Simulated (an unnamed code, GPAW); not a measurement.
**Optical spectrum of BaHfP2 (model structure), level by level**

Settings are changed, step by step, from a base run on BaHfP2 (model structure). The cell was made here by substitution or stacking, whether or not such a phase is known. It was built so: All N replaced by P and Sr replaced by Ba in the R-3m structure of SrHfN2. The cell is first relaxed with the unnamed code.

Method: DFT, PBE, plane-wave PAW (GPAW data sets), scalar-relativistic, RPA, optical limit, in GPAW 26.7.0.

## Step 1: The structure

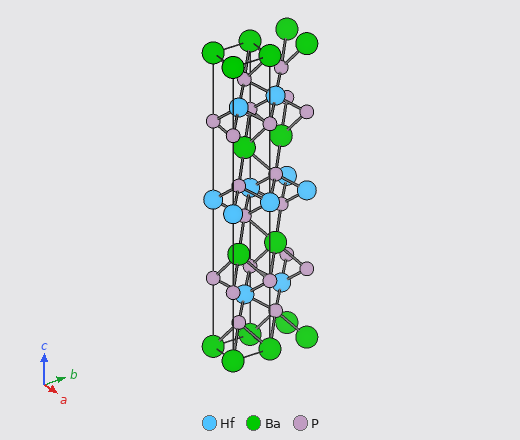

The starting structure, seen slightly off an axis (hafnium blue, barium green, phosphorus pink). 1×2×1 cells are drawn. This picture shows the conventional cell, with its axes. Bonds to atoms that aren't drawn are left out. Some periodic images of atoms are drawn too.

## Step 2: Relaxation

Spectra hang on bond lengths, so the cell is first brought to its minimum.

This step: DFT, PBE, plane-wave PAW, default files, scalar-relativistic, relaxation (unnamed code).

File input.yaml:

```yaml
crystal:
  lattice:
    - [1.9497858913, 1.1257094092, 6.87973097]
    - [-1.9497858913, 1.1257094092, 6.87973097]
    - [0.0, -2.2514188185, 6.87973097]
  atoms:
    - { symbol: Hf, position: [0.5, 0.5, 0.5] }
    - { symbol: Ba, position: [0.0, 0.0, 0.0] }
    - { symbol: P, position: [0.767368, 0.767368, 0.767368] }
    - { symbol: P, position: [0.232632, 0.232632, 0.232632] }
kpoints:
  mp_grid: { grid: [7, 7, 7] }
scf:
  occupations: { method: fermi_dirac, width: 0.05 }
hamiltonian:
  xc: pbe
output:
  forces: true
  stress: true
relax:
  f_tol: 0.02
  max_steps: 50
  cell: {}
```

Launch:

```console
$ dft run input.yaml --threads 1 --pin off --max-ram 4096MiB --backend cpu --events-out ev --progress --plain --runs-dir out
```

Numbers of over 12 decimals in the logs are rounded to 6 here.

The program printed:

```text
[...]
cell:  # Å, volume = 98.1702 Å³
    - [1.982611, 1.144661, 7.209645]
    - [-1.982611, 1.144661, 7.209645]
    - [0, -2.289322, 7.209645]
  atoms:
    - { symbol: Hf, position: [0.500000, 0.500000, 0.5] }
    - { symbol: Ba, position: [0, 0, 0] }
    - { symbol: P, position: [0.768192, 0.768192, 0.768192] }
    - { symbol: P, position: [0.231808, 0.231808, 0.231808] }
[key lines of the parts left out:]
SCF converged after 6 iterations
Free energy (F): -23186.839457 eV
Fermi energy:    10.851679 eV
P = ⅓ Tr σ = 0.0155 GPa (0.155 kbar)
```

It took 32 s on 1 thread of Arm Neoverse V2, shared host; peak memory 0.44 GiB.

The steps of the relaxation:

```
step  energy less that of the first step (eV)  largest force component (eV/Å)  pressure (GPa)  volume (Å³)
   1                                   0.0000                          0.0354            7.27        90.60
   2                                  -0.1761                          0.0697           -0.87        99.31
   3                                  -0.1797                          0.0196           -0.09        98.25
   4                                  -0.1798                          0.0128            0.02        98.17
   5                                  -0.1798                          0.0001            0.00        98.17
  6*                                  -0.1811                          0.0004            0.02        98.17
```

Relaxation steps marked * repeat the geometry before them on a plane-wave basis chosen anew for their cell, so energy and pressure can jump there.

Forces are held to the 12 operations that the run works with; a distortion that breaks them can't arise in this run.

```
conventional cell, symmetrised  before   after  change
                         a (Å)   3.900   3.965  +1.7 %
                         b (Å)   3.900   3.965  +1.7 %
                         c (Å)  20.639  21.629  +4.8 %
              volume (Å³/atom)   22.65   24.54  +8.4 %
```

The atoms that moved most (Å, as changes of fractional coordinates times the final cell):

```
atom     dx     dy      dz  length
  P4  0.000  0.000  -0.018   0.018
  P3  0.000  0.000   0.018   0.018
```

Final coordinates:

```
Hf Ba P
1.0
     1.98261    1.14466    7.20964
    -1.98261    1.14466    7.20964
     0.00000   -2.28932    7.20964
Hf Ba P
1 1 2
Direct
  0.50000 0.50000 0.50000
  0.00000 0.00000 0.00000
  0.76819 0.76819 0.76819
  0.23181 0.23181 0.23181
```

The relaxation ends with a largest force component of 3.6e-4 eV/Å and a pressure of 0.02 GPa.

## Step 3: Ground state

First the ground state: is it a metal or has it a gap?

This step: DFT, PBE, plane-wave PAW (GPAW data sets), scalar-relativistic, ground state (GPAW 26.7.0).

File gs.py:

```python
from ase import Atoms
from ase.dft.bandgap import bandgap
from gpaw import GPAW, PW, FermiDirac

atoms = Atoms(['Hf', 'Ba', 'P', 'P'],
              cell=[[1.982611029273, 1.144661011432, 7.209644667503],
                    [-1.982611029273, 1.144661011432, 7.209644667503],
                    [0.000000000000, -2.289322022915, 7.209644667495]],
              scaled_positions=[[0.500000000000, 0.500000000000, 0.500000000000],
                                [0.000000000000, 0.000000000000, 0.000000000000],
                                [0.768192299000, 0.768192299000, 0.768192299000],
                                [0.231807701000, 0.231807701000, 0.231807701000]],
              pbc=[True, True, True])
atoms.calc = GPAW(mode=PW(500), xc='PBE', kpts={'size': (7, 7, 7), 'gamma': True},
                  occupations=FermiDirac(0.05), maxiter=150, txt='gs.txt')
print('energy (eV)', atoms.get_potential_energy())
print('Fermi level (eV)', atoms.calc.get_fermi_level())
print('valence electrons', atoms.calc.get_number_of_electrons())
print('gap (eV)', bandgap(atoms.calc, output=None)[0])
print('direct gap (eV)', bandgap(atoms.calc, direct=True, output=None)[0])
atoms.calc.write('gs.gpw')
```

Launch:

```console
$ OMP_NUM_THREADS=1 python gs.py
```

The program printed:

```text
__  _  _
 | _ |_)|_||  |
 |__||  | ||/\| - 26.7.0

Versions:
  Python: 3.12.14
  ASE:    3.29.0
  Numpy:  2.5.5
  Scipy:  1.18.1
  Libxc:  7.0.0

Input parameters:
  mode=PW(ecut=500.0),
  kpts=MonkhorstPack(size=(7, 7, 7), gamma=True),
  maxiter=150,
  occupations=Occupations(name='fermi-dirac', width=0.05, fixmagmom=False),
  xc=XC(name='PBE')

Diagonalizing LCAO Hamiltonian
Converting LCAO to pw mode

       P

[...]
|          0 |       -54.565 |     2.000 |
|        ... |               |           |
|          5 |        -5.340 |     2.000 |
|          6 |        -4.481 |     2.000 |
[...]
|         20 |        10.352 |     0.000 |
|        ... |               |           |
|         23 |        12.339 |     0.000 |

No gap
No difference between direct/indirect transitions

--- standard output ---
energy (eV) -24.591198
Fermi level (eV) 7.685159
valence electrons 32.0
gap (eV) 0.0
direct gap (eV) 0.0
[key lines of the parts left out:]
Converged in 10 steps
Free energy:     -24.593426
dipole moment: (0.000000, 0.000000, -130.867482)  # |e|*Ang
```

Read-outs, printed or worked out from the files:

* energy: -24.59 eV
* Fermi energy: 7.685 eV
* electrons: 32

There are states at the Fermi level within the smearing, so the occupations stay smeared and the carriers get a Drude term.

## Step 4: Bands for the response

The response needs many more empty bands than the density does.

This step: DFT, PBE, plane-wave PAW (GPAW data sets), scalar-relativistic, bands at fixed density (GPAW 26.7.0).

File nscf.py:

```python
from ase.dft.bandgap import bandgap
from gpaw import GPAW, FermiDirac

calc = GPAW('gs.gpw').fixed_density(kpts={'size': (9, 9, 9), 'gamma': True}, nbands=69, convergence={'bands': 63},
                                    occupations=FermiDirac(0.05), txt='nscf.txt')
print('gap (eV)', bandgap(calc, output=None)[0])
print('direct gap (eV)', bandgap(calc, direct=True, output=None)[0])
print('top band over the Fermi level (eV)', min(calc.get_eigenvalues(kpt=k)[62] for k in range(len(calc.get_ibz_k_points()))) - calc.get_fermi_level())
calc.write('full.gpw', mode='all')
```

Launch:

```console
$ OMP_NUM_THREADS=1 python nscf.py
```

The program printed:

```text
Diagonalizing LCAO Hamiltonian
Converting LCAO to pw mode
convergence criteria:
- Maximum integral of absolute [eigenst]ate change: 4e-08 eV^2 / valence electron
maximum number of iterations: 150

SCF iterations
|iter     |      energy | eigst |  dens |
|iter:   1||             | +3.60 |       |
|iter:   2||             | +2.38 |       |
|iter:   3||             | +1.28 |       |
[...]
|iter:  18||             | -6.90 |       |
|iter:  19||             | -7.23 |       |
|iter:  20||             | -7.51c|       |
SCF steps: 20
  __  _  _
 | _ |_)|_||  |
 |__||  | ||/\| - 26.7.0

Versions:
  Python: 3.12.14
  ASE:    3.29.0
  Numpy:  2.5.5
  Scipy:  1.18.1
  Libxc:  7.0.0

Input parameters:
  mode=PW(ecut=500.0),
  convergence={'bands': 63},
  gpts=array([40, 40, 40]),
  kpts=MonkhorstPack(size=(9, 9, 9), gamma=True),
  maxiter=150,
  nbands=69,
  occupations=Occupations(name='fermi-dirac', width=0.05, fixmagmom=False),
  parallel={},
  xc=XC(name='PBE')

--- standard output ---
gap (eV) 0.0
direct gap (eV) 0.0
top band over the Fermi level (eV) 25.881033
```

## Step 5: Dielectric function, RPA

Transitions between filled and empty bands, summed over the zone, give the optical response, so mesh, band count and broadening shape it.

The induced potential is part of this response.

This step: DFT, PBE, plane-wave PAW (GPAW data sets), scalar-relativistic, RPA, optical limit (GPAW 26.7.0).

File df.py:

```python
from gpaw.response.df import DielectricFunction

df = DielectricFunction('full.gpw', frequencies={'type': 'nonlinear', 'domega0': 0.03, 'omega2': 8},
                        ecut=60,
                        eta=0.1,
                        nbands=63,
                        rate=0.1,
                        txt='df.txt')
for direction in ['x', 'z']:
    df.get_dielectric_function(xc='RPA', direction=direction, filename=f'df_{direction}.csv')
```

Launch:

```console
$ OMP_NUM_THREADS=1 python df.py
```

The program printed:

```text
Using integrator: PointIntegrator
NonLinearFrequencyDescriptor(from 0.000 to 91.912 eV, 533 points)
Nonperiodic BCs:  [False False False]
Using integrator: PointIntegrator
NonLinearFrequencyDescriptor(from 0.000 to 91.912 eV, 533 points)
Nonperiodic BCs:  [False False False]
Using integrator: PointIntegrator

Calculating chi0 body with:
    Ground state adapter containing:
    Number of spins: 1
    Number of kpoints: 729
    Number of irreducible kpoints: 85
    Number of completely occupied states: 13
    Number of partially occupied states: 17

[...]
Integral kind: spectral function wings

Calculating drude chi0 with:
    Number of frequency points:533
    Plasma frequency decay rate: 0.1 eV

    Ground state adapter containing:
    Number of spins: 1
    Number of kpoints: 729
    Number of irreducible kpoints: 85
    Number of completely occupied states: 13
    Number of partially occupied states: 17

Symmetries of q_c:
    Direct symmetries (Uq -> q): 12
    Indirect symmetries (TUq -> q): 0
In total 12 allowed symmetries.

85 groups of equivalent kpoints. 88.340192% reduction.

Integral kind: intraband
Plasma frequency:
[[1.81-0.j 0.  -0.j 0.  -0.j]
 [0.  +0.j 1.81-0.j 0.  -0.j]
 [0.  -0.j 0.  -0.j 2.45-0.j]]
```

The Im ε has structure finer than the step of the table below, so its rows give means over 1 eV, whole bins alone (the curve runs from 0.305 to 21.9 eV). Peaks (eV: height): E ∥ x 1.0: 22.3, 4.2: 9.27; E ∥ z 1.1: 16.1, 6.8: 9.14.

Sum at mesh points, not converged in k. The Im ε by photon energy; means over each step:

```
photon energy (eV)  E ∥ x  E ∥ z
                 1   16.1   11.3
                 2   11.5   5.70
                 3   8.10   5.39
                 4   8.52   6.51
                 5   8.16   7.51
                 6   6.06   8.36
                 7   4.80   8.02
                 8   3.38   4.02
                 9   2.02   1.97
                10   1.41   1.37
                11   1.27   1.07
                12   1.21   1.19
                13   1.14   1.39
                14   1.04   1.48
                15  0.962   1.20
                16  0.917  0.994
                17  0.826  0.721
                18  0.718  0.556
                19  0.664  0.471
                20  0.532  0.359
                21  0.520  0.295
```

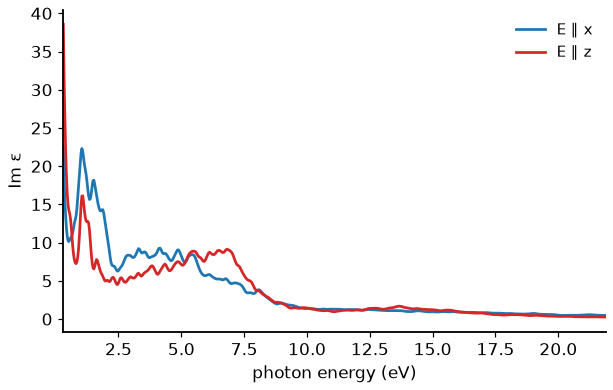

Im ε against photon energy.

## Step 6: ALDA kernel

The adiabatic LDA kernel adds short-range exchange and correlation to the response; in crystals it binds no excitons.

This step: DFT, PBE, plane-wave PAW (GPAW data sets), scalar-relativistic, linear-response TDDFT with the ALDA kernel, optical limit (GPAW 26.7.0).

df.py: that of step 5 with these lines changed.

```diff
@@ -9,2 +9,2 @@
 for direction in ['x', 'z']:
-    df.get_dielectric_function(xc='RPA', direction=direction, filename=f'df_{direction}.csv')
+    df.get_dielectric_function(xc='ALDA', direction=direction, filename=f'df_{direction}.csv')
```

Launch:

```console
$ OMP_NUM_THREADS=1 python df.py
```

The program printed:

```text
Using integrator: PointIntegrator
NonLinearFrequencyDescriptor(from 0.000 to 91.912 eV, 533 points)
Nonperiodic BCs:  [False False False]
Using integrator: PointIntegrator
NonLinearFrequencyDescriptor(from 0.000 to 91.912 eV, 533 points)
Nonperiodic BCs:  [False False False]
Using integrator: PointIntegrator

Calculating chi0 body with:
    Ground state adapter containing:
    Number of spins: 1
    Number of kpoints: 729
    Number of irreducible kpoints: 85
    Number of completely occupied states: 13
    Number of partially occupied states: 17

[...]
Integral kind: spectral function wings

Calculating drude chi0 with:
    Number of frequency points:533
    Plasma frequency decay rate: 0.1 eV

    Ground state adapter containing:
    Number of spins: 1
    Number of kpoints: 729
    Number of irreducible kpoints: 85
    Number of completely occupied states: 13
    Number of partially occupied states: 17

Symmetries of q_c:
    Direct symmetries (Uq -> q): 12
    Indirect symmetries (TUq -> q): 0
In total 12 allowed symmetries.

85 groups of equivalent kpoints. 88.340192% reduction.

Integral kind: intraband
Plasma frequency:
[[1.81-0.j 0.  -0.j 0.  -0.j]
 [0.  +0.j 1.81-0.j 0.  -0.j]
 [0.  -0.j 0.  -0.j 2.45-0.j]]
```

The Im ε, E ∥ x has structure finer than the step of the table below, so its rows give means over 2 eV, whole bins alone (the curve runs from 0.305 to 21.9 eV). Peaks (eV: height): base run 1.0: 22.3, 4.2: 9.27; ALDA kernel 1.0: 22.9, 4.1: 9.99.

The runs together, line E ∥ x. The Im ε, E ∥ x by photon energy; means over each step:

```
photon energy (eV)  base run  ALDA kernel
                 2      12.3         12.5
                 4      8.48         9.03
                 6      6.30         6.51
                 8      3.37         3.29
                10      1.49         1.47
                12      1.22         1.26
                14      1.04         1.12
                16     0.907        0.946
                18     0.729        0.737
                20     0.553        0.562
```

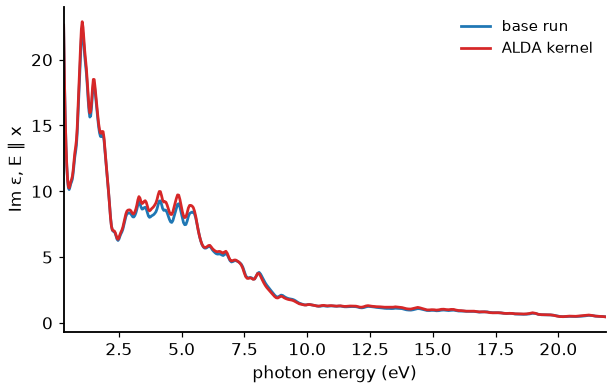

Im ε, E ∥ x against photon energy.

## Step 7: Results

**Reading.** The carriers' damping of 0.1 eV is typed, not computed; it shapes the response at the lowest energies. Spin-orbit coupling is left out although heavy atoms are present. In this version of GPAW the matrix elements of the optical limit are incomplete, which can lower ε − 1 by up to a tenth where first-row anions or d states rule, and shift it by more in d metals. GPAW's carrier term has the form −ωp²/(ω + i·rate)², which damps like twice the rate and fails at low energy, so the curves leave the lowest energies out. In the base run the sum runs over mesh points 0.21 Å⁻¹ apart with no interpolation, so peaks are partly noise of the mesh, and the Drude plasma energy, a sum over the Fermi surface, isn't converged.

[Machine, clock and banner lines and Python warnings are left out of the logs.]

[Logs are printed without paths, hosts, clocks, repeated set-up lines and the standing remarks that a program may print on its own settings, such as how far it seeks lower states.]

[Hosts, paths, dates, database ids (printed as entryN), source tags and the programs' standing remarks are cut or masked in the printed files.]
